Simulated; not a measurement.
# Relaxation around a P vacancy in AlPO₄

A P vacancy in AlPO₄, a crystal with space group P3₁21: neutral, in a supercell of 71 atoms whose total spin moment was set to 1 μB. The atoms were relaxed with PBEsol.

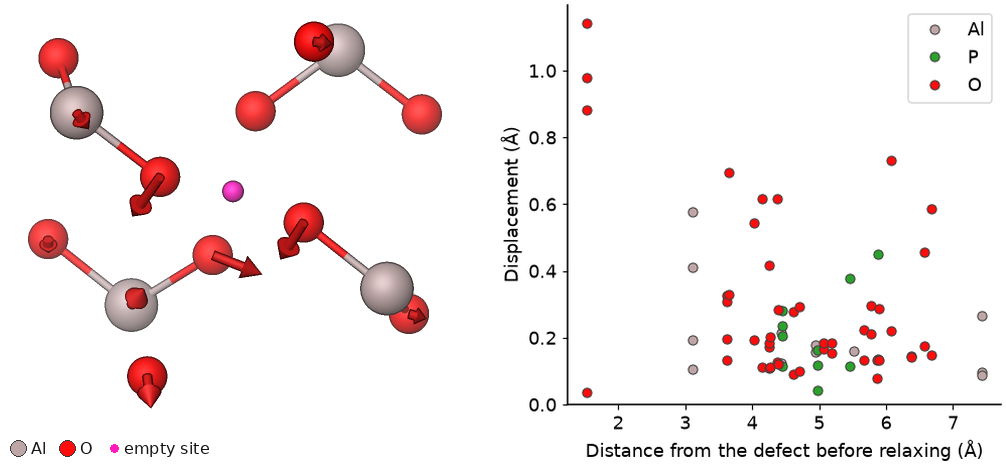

Left: the surroundings of the defect before relaxing, with arrows that show the displacements. Right: how far each atom moves.

The nearest neighbours of the empty site are four O. Some of them move toward it and others away: O from 1.54 Å to 1.38–1.81 Å. Most of their motion is sideways: the closest two of them approach each other from 2.48 to 1.33 Å. The largest displacement is 1.14 Å; beyond 5.0 Å, half the shortest distance between a defect and its periodic image, no atom moves by more than 0.73 Å.

Measured cost: 5.8 min on 8 threads of Arm Neoverse V2, shared host (relaxation of atoms, PBEsol, spin-polarised, Al12P11O48, 71 atoms, k-mesh 1×1×1, cutoff 420 eV).
